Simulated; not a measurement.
# ScGa3 (Pm-3m): phonon-mediated transition temperature, part 2 of 2

What Tc do the phonons of ScGa3 (Pm-3m) give, and how does it depend on μ*? The cell shown first is a relaxed one, from steps not shown here.

DFT PBEsol, scalar-relativistic, plane waves, PAW.

So far, log mean phonon energy ħω_log (meV): step 2 (electron–phonon run: q 2×2×2, k 6×6×6, scattering 8×8×8) 17.1.

## (3) Resistivity: q 2×2×2, k 8×8×8, scattering 12×12×12

The next rung changes the k mesh of the density and its response; the scattering mesh, which samples the Fermi surface.

input.yaml

```yaml
crystal:
  lattice:
    - [4.0522004137, 0.0, 0.0]
    - [0.0, 4.0522004137, 0.0]
    - [0.0, 0.0, 4.0522004137]
  atoms:
    - { symbol: Sc, position: [0.0, 0.0, 0.0] }
    - { symbol: Ga, position: [0.0, 0.5, 0.5] }
    - { symbol: Ga, position: [0.5, 0.0, 0.5] }
    - { symbol: Ga, position: [0.5, 0.5, 0.0] }
kpoints:
  mp_grid: { grid: [8, 8, 8] }
hamiltonian:
  xc: pbesol
scf:
  occupations: { method: methfessel_paxton, width: 0.2 }
output:
  eigenvalues: true
phonons:
  method: dfpt
  qmesh: [2, 2, 2]
  temperatures: { t_max: 1000, t_step: 50 }
  qpath:
    path:
      - [[0.0, 0.0, 0.0], [0.0, 0.5, 0.0], [0.5, 0.5, 0.0], [0.0, 0.0, 0.0], [0.5, 0.5, 0.5], [0.0, 0.5, 0.0]]
      - [[0.5, 0.5, 0.5], [0.5, 0.5, 0.0]]
    npoints: 10
  electrical_resistivity:
    mesh: [12, 12, 12]
    temperatures: [20.0, 50.0, 80.0, 100.0, 150.0, 200.0, 273.0, 300.0, 400.0, 500.0, 600.0, 800.0]
  superconductivity: { mesh: [12, 12, 12] }
```

Started as:

```bash
> dft run input.yaml --threads 8 --pin off --max-ram 16384MiB --backend cpu --events-out ev --progress --plain --runs-dir out
```

Numbers of over 12 decimals in the logs are rounded to 6 here.

The program printed:

```text
[...]
Crystal: 4 atoms, lattice volume = 66.538 Å³
Basis set: ecut = 420 eV, 1309 PW (Γ), exchange–correlation on 60×60×60 points (8 copies of the dense FFT grid, shifted against one another)
Bands: 30, of which v1, the nominal top of the filled ones, is band 25 counted from 1 (24 counted from 0)
Symmetry: 48 space group operations
k-points: 35 of 512
[...]
SCF iter   1: F=—  HF=-13343.197942 eV  |F-HF|=—  |Δ(HF+E_count)|=         —  Δρ=3.72e-3  dr2=1.29e-2  ethr=1.77e-3  ⟨swp⟩=5.3  Hψ=3630  notcnv=0
[...]
SCF iter  10: F=-13343.193055 eV  HF=-13343.193055 eV  |F-HF|=1.82e-12  |Δ(HF+E_count)|=  5.46e-12  S|Δr|=    0.00e0  Δρ=6.97e-8  dr2=2.93e-12  ethr=1.00e-12  ⟨swp⟩=5.6  Hψ=4076  notcnv=0
SCF 1 converged in 10 iterations: F = -13343.193055 eV  dr2 = 2.93e-12
[...]
SCF iter   2: F=-13343.193055 eV  HF=-13343.193055 eV  |F-HF|=1.82e-12  |Δ(HF+E_count)|=   1.14e-9  S|Δr|=    0.00e0  Δρ=5.18e-8  dr2=1.36e-12  ethr=1.00e-12  ⟨swp⟩=4.8  Hψ=3754  notcnv=0
SCF 2 converged in 2 iterations: F = -13343.193055 eV  dr2 = 1.36e-12
[...]
NSCF: frozen V_eff on 35 k-points
[...]
SCF iter   1: F=—  HF=-13343.197942 eV  |F-HF|=—  |Δ(HF+E_count)|=         —  Δρ=3.72e-3  dr2=1.29e-2  ethr=1.77e-3  ⟨swp⟩=5.3  Hψ=3630  notcnv=0
[...]
SCF iter  10: F=-13343.193055 eV  HF=-13343.193055 eV  |F-HF|=1.82e-12  |Δ(HF+E_count)|=  5.46e-12  S|Δr|=    0.00e0  Δρ=6.96e-8  dr2=2.92e-12  ethr=1.00e-12  ⟨swp⟩=2.4  Hψ=2120  notcnv=0
SCF 3 converged in 10 iterations: F = -13343.193055 eV  dr2 = 2.92e-12
[...]
SCF converged after 10 iterations
[...]
Free energy (F): -13343.193055 eV
[...]
Internal energy: -13343.193633 eV  (E = F + TS)
E sigma→0 (E₀):  -13343.193199 eV
Entropy (-TS):   0.000579 eV (0.145 meV/atom)
Fermi energy:    12.247227 eV
[...]
--- Band table (eV; the first three rows and the last of 35) ---
  k-point 0: bands = [... 21 lower, 9.0296, 10.1830, 10.1830, 10.1830, 13.9817, 13.9817, 13.9817, 15.2888, ... 1 higher]
  k-point 1: bands = [... 21 lower, 9.1516, 10.2310, 10.2310, 11.0809, 13.8567, 13.8567, 13.9971, 14.9033, ... 1 higher]
  k-point 2: bands = [... 21 lower, 9.5197, 10.3407, 10.3407, 12.1469, 13.4629, 13.6761, 13.6761, 14.0350, ... 1 higher]
  k-point 34: bands = [... 21 lower, 6.4962, 7.5210, 9.0682, 9.0682, 9.0682, 14.6355, 14.8116, 14.8116, ... 1 higher]
[...]
ASR residual: 5.951e-5 → 0.000e0 eV/Å²; symmetrization residual: 7.129e-7 eV/Å²
  ASR residual per site (eV/Å²): 5.95e-5 2.52e-5 2.52e-5 2.52e-5
[...]
--- Phonons (arbitrary-q DFPT): 4 irreducible q on the 2×2×2 mesh ---
[...]
interpolated dispersion: 62 rows × 12 modes
[...]
--- Electrical resistivity: potentials and phonons of a 2×2×2 supercell ---
[...]
at the Fermi level of each mesh (of a tensor a third of its trace):
[...]
12×12×12                     0.7893              6.9129    0.4459    0.4485          16.979
          6×6×6                     0.9293              6.4782    0.5172    0.5268          17.004
          3×3×3                     0.9957              6.8290    0.5165    0.5468          17.683
  resistivity on the deck's mesh, µΩ·cm:
[...]
20.00     1.9686e-2              no     1.9686e-2     1.9686e-2     1.9686e-2       3.2551e-2         2.2176e-2
     50.00     5.0442e-1              no     5.0442e-1     5.0442e-1     5.0442e-1       6.2765e-1         5.0869e-1
     80.00      1.5908e0              no      1.5908e0      1.5908e0      1.5908e0        1.7574e0          1.5828e0
    100.00      2.4456e0              no      2.4456e0      2.4456e0      2.4456e0        2.6011e0          2.4332e0
    150.00      4.6268e0              no      4.6268e0      4.6268e0      4.6268e0        4.7326e0          4.6166e0
    200.00      6.7343e0              no      6.7343e0      6.7343e0      6.7343e0        6.8098e0          6.7309e0
    273.00      9.7007e0              no      9.7007e0      9.7007e0      9.7007e0        9.7612e0          9.7061e0
    300.00      1.0778e1              no      1.0778e1      1.0778e1      1.0778e1        1.0838e1          1.0787e1
    400.00      1.4723e1              no      1.4723e1      1.4723e1      1.4723e1        1.4787e1          1.4740e1
    500.00      1.8629e1              no      1.8629e1      1.8629e1      1.8629e1        1.8704e1          1.8651e1
    600.00      2.2507e1              no      2.2507e1      2.2507e1      2.2507e1        2.2599e1          2.2534e1
    800.00      3.0194e1              no      3.0194e1      3.0194e1      3.0194e1        3.0338e1          3.0224e1
[...]
vibrations of 8 cells: unjudged by the run; compare a larger repeat
[...]
--- Superconductivity: potentials and phonons of a 2×2×2 supercell ---
           mesh         λ    ħω_log (meV)  μ* declared at (meV)
       12×12×12    0.4459          16.979               20.157
          6×6×6    0.5172          17.004               20.044
          3×3×3    0.5165          17.683               20.203
  λ by the species' shares of the modes' patterns: Sc 0.1227, Ga 0.3232
[...]
0.08      2.069         2.112         1.918         1.918         1.933         1.932          1.933
      0.10      1.457         1.484         1.308         1.308         1.321         1.321          1.321
      0.12      0.965         0.981         0.840         0.840         0.852         0.852          0.852
      0.13      0.764         0.776         0.656         0.656         0.666         0.667          0.666
      0.14      0.591         0.600         0.501         0.502         0.511         0.511          0.511
      0.16      0.326         0.331         0.272         0.273         0.279         0.280          0.279
      0.20      0.062         0.062    none_found    none_found    none_found    none_found     none_found
  none_found: no transition down to 0.1 K
[...]
vibrations of 8 cells: unjudged by the run; compare a larger repeat
[...]
```

Elapsed: 2.8 min, on 8 threads of Arm Neoverse V1, shared host; peak memory 2.5 GiB.

This step gave:

```yaml
zero_point_energy: 0.1135 eV/cell
highest_frequency_solved_or_plainly_interpolated: 260.2 cm⁻¹
debye_temperature_second_moment: 302 K
resistivity_at_300_k: 10.78 μΩ cm
coupling_constant_lambda: 0.4459
density_of_states_at_the_fermi_level: 0.7893 states/eV a spin and cell
log_mean_phonon_energy_omega_log: 16.98 meV
transport_coupling_constant_lambda_tr: 0.4485, 0.4485, 0.4485 (xx, yy, zz)
drude_plasma_energy: 6.913, 6.913, 6.913 eV (xx, yy, zz)
resistivity_times_mean_free_path: 9.606, 9.606, 9.606 × 10⁻¹⁶ Ω m² (xx, yy, zz)
```

An empty cell: under 1 mK by a formula, or no transition down to the floor of the Eliashberg search. Transition temperatures:

```
  μ*  McMillan Tc (K)  Allen–Dynes Tc (K)  isotropic Fermi-surface Tc (K)  isotropic full bandwidth Tc (K)  anisotropic Fermi-surface Tc (K)  anisotropic full bandwidth Tc (K)  anisotropic narrow window Tc (K)
0.08             2.07                2.11                            1.92                             1.92                              1.93                               1.93                              1.93
 0.1             1.46                1.48                            1.31                             1.31                              1.32                               1.32                              1.32
0.12            0.965               0.981                            0.84                             0.84                             0.852                              0.852                             0.852
0.13            0.764               0.776                           0.656                            0.656                             0.666                              0.667                             0.666
0.14            0.591                 0.6                           0.501                            0.502                             0.511                              0.511                             0.511
0.16            0.326               0.331                           0.272                            0.273                             0.279                               0.28                             0.279
 0.2           0.0616              0.0624                               -                                -                                 -                                  -                                 -
```

The Eliashberg function α²F has structure finer than the step of the table below, so its rows give means over 1 meV, whole bins alone (the curve runs from 0.128 to 32.5 meV). Peaks (meV: height): α²F 10.1: 0.125, 14.4: 0.47, 14.9: 0.502, 18.5: 0.38, 27.7: 0.449, 30.0: 0.596; α²F tr 14.4: 0.605, 14.9: 0.607, 15.7: 0.285, 17.0: 0.328, 18.5: 0.388, 27.7: 0.426, 30.0: 0.542.

Eliashberg function α²F against phonon energy; means over each step:

```
phonon energy (meV)      α²F   α²F tr
                  1   2.7e-5   2.2e-5
                  2   5.5e-4   3.8e-4
                  3  0.00257  0.00200
                  4  0.00607  0.00472
                  5   0.0122  0.00962
                  6   0.0184   0.0153
                  7   0.0265   0.0239
                  8   0.0407   0.0408
                  9   0.0588   0.0617
                 10    0.100    0.108
                 11   0.0784   0.0783
                 12   0.0525   0.0483
                 13   0.0394   0.0358
                 14    0.182    0.223
                 15    0.331    0.393
                 16    0.228    0.240
                 17    0.276    0.269
                 18    0.334    0.317
                 19    0.245    0.258
                 20    0.191    0.207
                 21    0.152    0.161
                 22  0.00353  0.00270
                 23        0        0
                 24        0        0
                 25        0        0
                 26   0.0102  0.00797
                 27    0.214    0.189
                 28    0.287    0.271
                 29    0.281    0.270
                 30    0.542    0.497
                 31    0.393    0.333
                 32   0.0632   0.0553
```

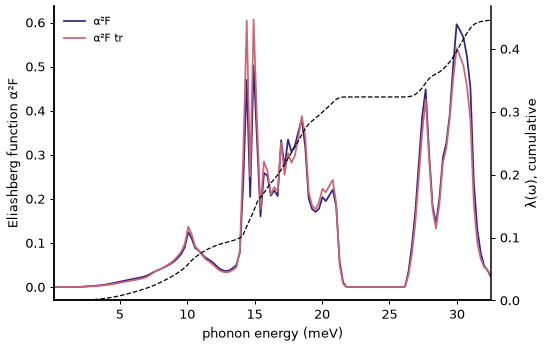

Eliashberg function α²F against phonon energy. The dashed line is the running λ.

The Eliashberg function α²F has structure finer than the step of the table below, so its rows give means over 2.5 meV, whole bins alone (the curve runs from 0.128 to 32.5 meV). Peaks (meV: height): α²F 10.08: 0.125, 14.42: 0.47, 14.93: 0.502, 18.50: 0.38, 27.69: 0.449, 29.98: 0.596; Sc 14.93: 0.0759, 27.69: 0.385, 29.98: 0.455; Ga 10.08: 0.119, 14.42: 0.405, 14.93: 0.426, 16.97: 0.317, 18.50: 0.362, 20.80: 0.214, 30.50: 0.142.

Table of Eliashberg function α²F by phonon energy; means over each step:

```
phonon energy (meV)      α²F       Sc       Ga
                2.5  0.00169   2.8e-4  0.00142
                5.0   0.0122  0.00196   0.0102
                7.5   0.0340  0.00393   0.0301
               10.0   0.0832  0.00465   0.0785
               12.5   0.0488  0.00247   0.0464
               15.0    0.269   0.0335    0.236
               17.5    0.300   0.0156    0.285
               20.0    0.195  0.00900    0.186
               22.5  0.00685   1.1e-4  0.00674
               25.0   7.1e-4   6.5e-4   5.0e-5
               27.5    0.222    0.189   0.0339
               30.0    0.449    0.342    0.107
```

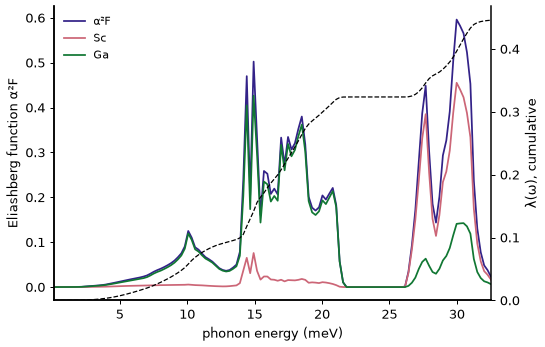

Eliashberg function α²F, plotted against phonon energy. The dashed line is the running λ.

Anisotropic full-bandwidth solution, weighted at the Fermi level. Gaps:

```
 mu*  T (K)  mean gap (meV)  5 % (meV)  95 % (meV)  mean Z
 0.1   0.33             0.2      0.184       0.218    1.45
 0.1   0.66           0.192      0.176       0.209    1.45
 0.1  0.991           0.156      0.143       0.169    1.45
 0.1   1.19           0.105     0.0967       0.115    1.45
0.13  0.167           0.101     0.0908       0.111    1.45
0.13  0.333          0.0965     0.0869       0.106    1.45
0.13    0.5          0.0781     0.0704      0.0862    1.45
0.13    0.6           0.053     0.0477      0.0584    1.45
0.16   0.07          0.0422     0.0371      0.0474    1.45
0.16   0.14          0.0404     0.0355      0.0453    1.45
0.16   0.21          0.0327     0.0287      0.0367    1.45
0.16  0.252          0.0221     0.0195      0.0248    1.45
```

The dTc/da2F by phonon energy:

```
phonon energy (meV)  dTc/da2F (K/meV)
                2.5              4.16
                5.0              2.83
                7.5              2.16
               10.0              1.74
               12.5              1.46
               15.0              1.24
               17.5              1.09
               20.0             0.960
               22.5             0.858
               25.0             0.773
               27.5             0.702
               30.0             0.643
               32.5             0.591
```

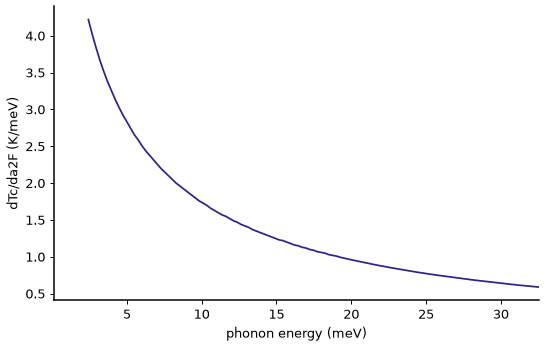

dTc/da2F against phonon energy.

Share of the Fermi-level states against lambda of a state:

```
lambda of a state  share of the Fermi-level states
           0.3720                                0
           0.3770                                0
           0.3820                                0
           0.3880                           0.0013
           0.3930                           0.0045
           0.3990                                0
           0.4040                                0
           0.4090                            0.062
           0.4150                           0.0115
           0.4200                           0.0514
           0.4260                            0.110
           0.4310                           0.0601
           0.4370                             0.11
           0.4420                           0.0273
           0.4470                           0.0378
           0.4530                            0.243
           0.4580                           0.0691
           0.4640                           0.0628
           0.4690                           0.0653
           0.4740                           0.0303
           0.4800                           0.0027
           0.4850                            0.037
           0.4910                           0.0111
           0.4960                            0.003
```

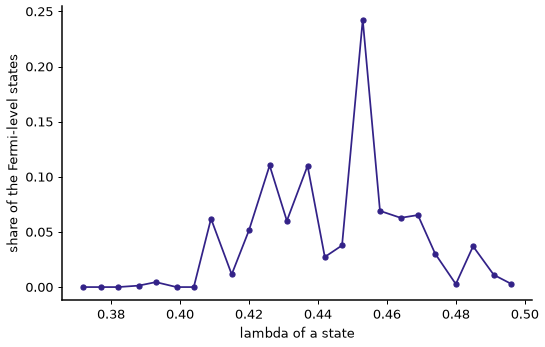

Share of the Fermi-level states, plotted against lambda of a state.

## (4) What came out

```json
{
  "meshes": "q 2×2×2, k 8×8×8, scattering 12×12×12",
  "coupling constant λ": "0.446",
  "log mean phonon energy ħω_log": "17.0 meV",
  "Allen–Dynes Tc at μ* = 0.1": "1.48 K",
  "Allen–Dynes Tc at μ* = 0.13": "0.776 K",
  "anisotropic Eliashberg Tc at μ* = 0.1": "1.32 K",
  "anisotropic Eliashberg Tc at μ* = 0.13": "0.667 K"
}
```

In words: In the last run (PBEsol, q 2×2×2, k 8×8×8, scattering 12×12×12), with λ = 0.45 and ħω_log = 17.0 meV, Tc at μ* = 0.13 is 0.76 K by McMillan's formula, 0.78 K by Allen and Dynes's and 0.67 K by the anisotropic Eliashberg equations. Allen and Dynes's formula meets the measured 2.1 K at μ* near 0.08. Raising μ* from 0.10 to 0.16 lowers the Allen–Dynes value from 1.5 to 0.33 K. The mean gap at a quarter of Tc gives 2Δ/k_B Tc = 3.51, against 3.53 in weak-coupling theory. By the run's own test λ is not converged in the fine mesh: it moves by 16 % between the two finest, and by up to 29 % in the other runs. The run's transport test calls it not converged in the mesh; ρ(300 K) moves by 31 % in the component that moves most. λ of these runs moves by 16 to 29 % between their two finest meshes, and Tc by more, so small gaps between the runs or to the measured value rank nothing. Over the runs, λ takes the values 0.456 and 0.446, in the order shown. μ* is a typed number, phonons are harmonic, and spin fluctuations are left out; at μ* = 0.13 McMillan's formula turns 1 % in λ into about 6.2 % in Tc.

Calculation against experiment:

| quantity | measured | Allen–Dynes, PBEsol, q 2×2×2, fine 8×8×8 | Eliashberg, PBEsol, q 2×2×2, fine 8×8×8 | Allen–Dynes, PBEsol, q 2×2×2, fine 12×12×12 | Eliashberg, PBEsol, q 2×2×2, fine 12×12×12 |
| --- | --- | --- | --- | --- | --- |
| superconducting transition temperature (μ* = 0.13) (kelvin) | 2.1 | 0.90 (-57.3 %) | 0.78 (-62.9 %) | 0.78 (-63.0 %) | 0.67 (-68.2 %) |

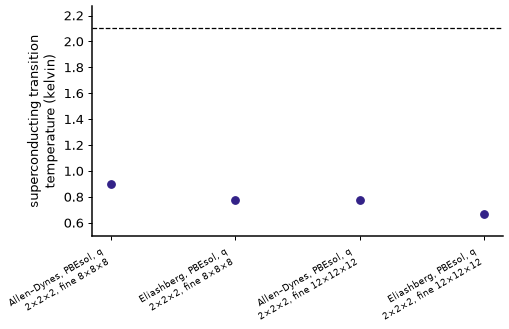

The superconducting transition temperature by level; the dashed line is the measured value.

Measured values from arxiv:1205.6836 (2012).

How well it matches: For the superconducting transition temperature, of the levels listed nearest comes Allen–Dynes, PBEsol, q 2×2×2, fine 8×8×8 (-57.3 %, a clear miss) and farthest Eliashberg, PBEsol, q 2×2×2, fine 12×12×12 (-68.2 %, a clear miss). Limits of convergence are named above.

[Logs are printed without paths, hosts, clocks, repeated set-up lines and the standing remarks that a program may print on its own settings, such as how far it seeks lower states.]

[Hosts, paths, dates, database ids (printed as entryN), source tags and the programs' standing remarks are cut or masked in the printed files.]
